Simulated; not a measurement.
**A series of single points on C**

System: C (4 atoms in the cell).
Method: Kohn-Sham DFT of a periodic cell, LDA, all-electron LAPW, scalar-relativistic, no spin polarisation.

The 7 runs differ only in the geometry, by an even scaling of the cell at fixed fractional positions. The structure derives from an entry of the Crystallography Open Database.

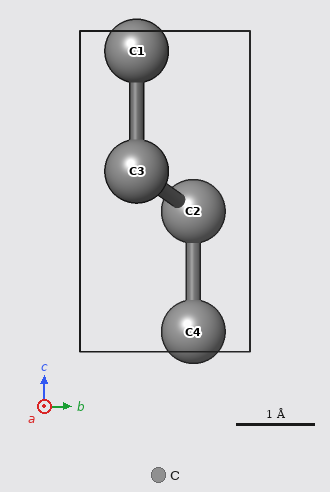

Figure 1. The structure of run 4 (ball-and-stick view of the cell of the calculation, along the a axis; atoms are numbered from 1 in the order of the input). An atom can appear more than once, as a periodic image.

**Input of run 4**
```yaml
crystal:
  lattice:
    - [2.5221, 0.0, 0.0]
    - [-1.26105, 2.1842026709, 0.0]
    - [0.0, 0.0, 4.1186]
  atoms:
    - { symbol: C, position: [0.6666666667, 0.3333333333, 0.9375] }
    - { symbol: C, position: [0.3333333333, 0.6666666667, 0.4375] }
    - { symbol: C, position: [0.6666666667, 0.3333333333, 0.5625] }
    - { symbol: C, position: [0.3333333333, 0.6666666667, 0.0625] }
kpoints:
  mp_grid: { grid: [12, 12, 7] }
scf:
  occupations: { method: fermi_dirac, width: 0.05 }
hamiltonian:
  xc: lda
  pseudopotentials: { kind: all_electron, lapw: { basis_error: 0.002 } }
output:
  forces: true
  stress: true
  eigenvalues: true
```

Command:
```bash
dft run input.yaml --threads 2 --pin off --max-ram 8192MiB --backend cpu --events-out ev --progress --plain --runs-dir out
```

Lattice vectors (Å) and fractional positions of run 4:
```
   2.522100    0.000000    0.000000
  -1.261050    2.184203    0.000000
   0.000000    0.000000    4.118600
C   0.666667  0.333333  0.937500
C   0.333333  0.666667  0.437500
C   0.666667  0.333333  0.562500
C   0.333333  0.666667  0.062500
```

Run 3 differs from it as follows:
```diff
-    - [2.5221, 0.0, 0.0]
-    - [-1.26105, 2.1842026709, 0.0]
-    - [0.0, 0.0, 4.1186]
+    - [2.5051726443, 0.0, 0.0]
+    - [-1.2525863222, 2.1695431509, 0.0]
+    - [0.0, 0.0, 4.0909575564]
```

**Results, with one run withheld**

```csv
run,volume per atom (Å³),"free energy per atom, from the lowest run given (meV)",pressure (GPa),gap on the mesh (eV)
1,5.332,8.93,18.09,2.98
2,5.445,0.00,7.28,3.05
3,5.559,?,?,?
4,5.672,3.38,−11.47,3.18
5,5.786,14.42,−19.59,3.24
6,5.899,30.94,−26.96,3.30
7,6.012,52.43,−33.67,3.35
```

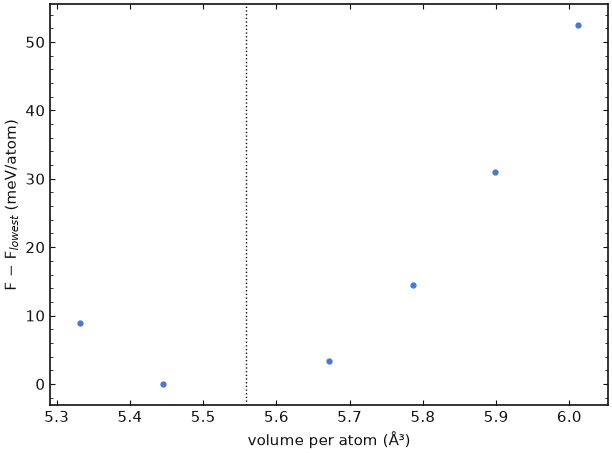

Figure 2. Free energy per atom of the runs given; the dotted line marks run 3.

What should run 3 give?

A cubic polynomial in V^(−2/3) (the Birch–Murnaghan form), fitted to the 6 runs given, misses them by at most 0.04 meV per atom. With x = V^(−2/3) − 0.31403 Å⁻², it reads F = 4.124 − 2072.6 x + 1.7978e+05 x² − 1.2514e+05 x³ (meV per atom). At run 3 it gives −1.63 meV per atom, and the run itself gives −1.63. The slope of the fit gives a pressure −dF/dV of −2.53 GPa there, and the run prints −2.54 GPa. The fit has its minimum at 5.529 Å³ per atom, where V d²F/dV² gives 468 GPa. Cell shape and fractional positions are held, so this is the stiffness under even scaling; the relaxed bulk modulus wasn't computed. The gap on the mesh goes, without turning, from 2.98 eV in run 1 to 3.35 eV in run 7; run 3 has 3.12 eV. These are gaps of this functional on this mesh, which can miss the band edges; they aren't the measured gap.

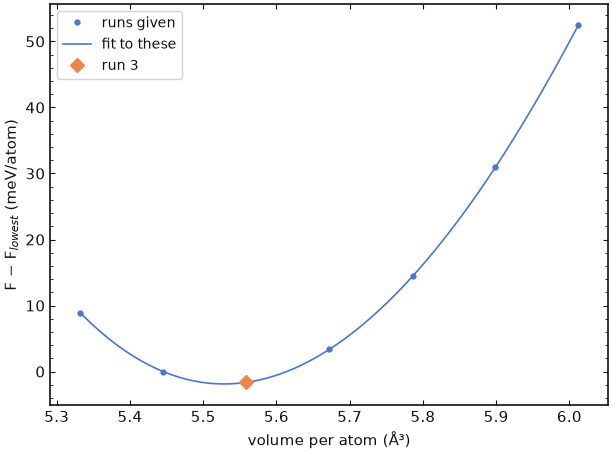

Figure 3. The fit and the withheld run.

**Output, shortened to warnings, some set-up lines, iterations and results (run 3)**
```
Basis set: ecut = 418.4091114470778 eV, 403 PW (Γ), exchange–correlation at level 2
Symmetry: 24 space group operations
k-points: 76 of 1008
Initial density: superposition of atomic densities (chi_scale 0.1, normalization cell)
[...]
SCF iter   1: F=—  HF=-4117.323782 eV  |F-HF|=—  |Δ(HF+E_count)|=         —  Δρ=1.43e-1  dr2=3.29e0  ethr=1.36e-2  ⟨swp⟩=2.1  Hψ=9109  notcnv=0
SCF iter   2: F=—  HF=-4115.878982 eV  |F-HF|=—  |Δ(HF+E_count)|=    1.44e0  Δρ=5.43e-2  dr2=4.37e-1  ethr=1.36e-2  ⟨swp⟩=3.0  Hψ=3410  notcnv=0
SCF iter   3: F=—  HF=-4115.697174 eV  |F-HF|=—  |Δ(HF+E_count)|=   1.82e-1  Δρ=4.12e-3  dr2=1.00e-3  ethr=4.17e-6  ⟨swp⟩=3.0  Hψ=6405  notcnv=0
SCF iter   4: F=—  HF=-4115.696725 eV  |F-HF|=—  |Δ(HF+E_count)|=   4.49e-4  Δρ=3.69e-4  dr2=1.38e-5  ethr=4.17e-6  ⟨swp⟩=2.0  Hψ=2736  notcnv=0
SCF iter   5: F=-4115.696722 eV  HF=-4115.696722 eV  |F-HF|=1.05e-8  |Δ(HF+E_count)|=   2.67e-6  Δρ=1.98e-5  dr2=2.41e-8  ethr=5.77e-8  ⟨swp⟩=3.0  Hψ=3054  notcnv=0
SCF 1 converged in 5 iterations: F = -4115.696722 eV  dr2 = 2.41e-8
SCF converged after 5 iterations
Free energy (F): -4115.696722 eV
Harris-Foulkes:  -4115.696722 eV  (|F-HF|=1.05e-8)
Internal energy: -4115.696722 eV  (E = F + TS)
E sigma→0 (E₀):  -4115.696722 eV
Fermi energy:    15.607967 eV
--- Per-component energies (eV) ---
  E_band       = -1917.116324
  E_kinetic    = 4089.978617
  E_xc         = -558.421530
  E_electrostatic = -7647.253810  (all electrons and nuclei)
  E_smearing   = -0.000000  (= −TS)
  E_closure    = 0.000000  (closes the sum)
  E_atoms      = -4075.241793  (free atoms, spherical and without spin; not in F)
  Σ components = -4115.696722   (vs F -4115.696722, Δ=0.00e0)
  Basis errors (estimates in eV, not in F): energy 1.3e-3 per atom: plane waves 1.3e-3 (7.6e-4 summed), levels above the bands 1.1e-55, relativity 5.0e-9, radial functions 1.2e-5, core shells 0.0e0; eigenvalues (radial functions only) 3.1e-6; not estimated: angular momenta, meshes, grids; target …
--- Forces (eV/Å), atoms counted from 1 ---
  atom   1  C      0.00000000    -0.00000000    -0.04108077
  atom   2  C     -0.00000000     0.00000000    -0.04108077
  atom   3  C      0.00000000    -0.00000000     0.04108077
  atom   4  C     -0.00000000     0.00000000     0.04108077
  max |Σ_I F_I| component: 9.25e-18 eV/Å
--- Stress (GPa, compression-positive) ---
      -11.402233       0.000000       0.000000
        0.000000     -11.402233       0.000000
        0.000000       0.000000      15.173873
  P = ⅓ Tr σ = -2.5435 GPa (-25.435 kbar)
```

Time and hardware: 7 timed runs behind this (LDA single point; inputs of 4 atoms) took 8.8 to 9.5 s of wall time each (median 9.3 s), on 2 threads of Intel Xeon at 2.5 GHz (Skylake/Cascade Lake). The hosts were shared, and the program was a development build.
